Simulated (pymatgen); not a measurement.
# Ba₂RuO₄ seen with X-rays and with neutrons

Ba₂RuO₄ (space group I4/mmm, No. 139), with a = 4.014 Å and c = 13.466 Å (computed by DFT). The two patterns below are simulations from the same structure, for X-rays of 0.7293 Å and neutrons of 1.225 Å (without magnetic scattering). The axis d doesn’t depend on the wavelength, so lines of the same planes stand at the same place.

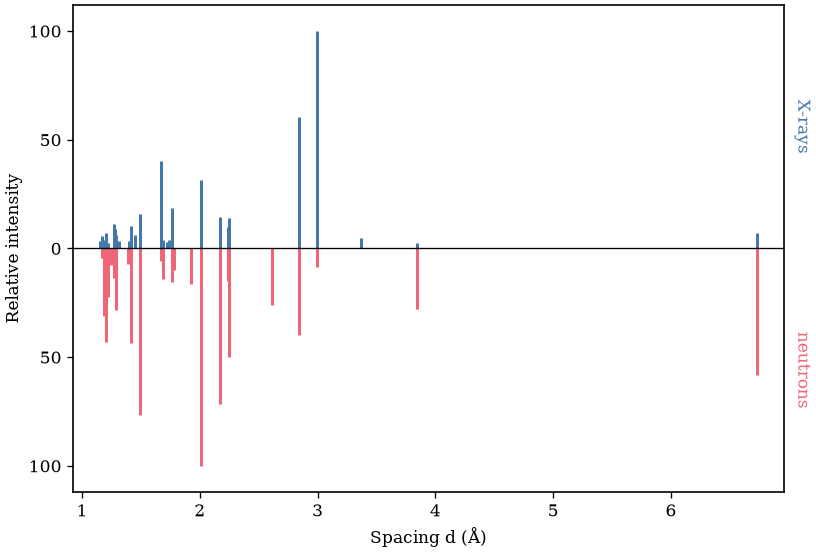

In the range that both cover, (103) (d = 2.992 Å) is the strongest line with X-rays and (200) (d = 2.007 Å) with neutrons. (200) goes from 32 % with X-rays to 100 % with neutrons. (103) goes from 100 % with X-rays to 9 % with neutrons. X-rays scatter from electrons, so Ba with 56 of them outweighs O with 8, and the atoms' scattering falls off towards small d. Neutrons scatter from nuclei, without such a fall-off, and with scattering lengths that have nothing to do with the number of electrons: 5.1 fm for Ba, 7.0 fm for Ru and 5.8 fm for O. The X-ray pattern was computed with B factors of 0.3 to 0.4 Å², the neutron pattern with B factors of 1.1 to 1.9 Å². Both patterns are scaled to their strongest line in the range shown, and some weak lines are left out. Whether Ba₂RuO₄ takes this structure at room conditions isn't tested here.

What the underlying runs cost (pymatgen, Ba2RuO4), all on 1 thread of Arm Neoverse V1, shared host:

| run | wall time |
| --- | --- |
| X-ray powder pattern | 1.5 s |
| neutron powder pattern | 1.6 s |
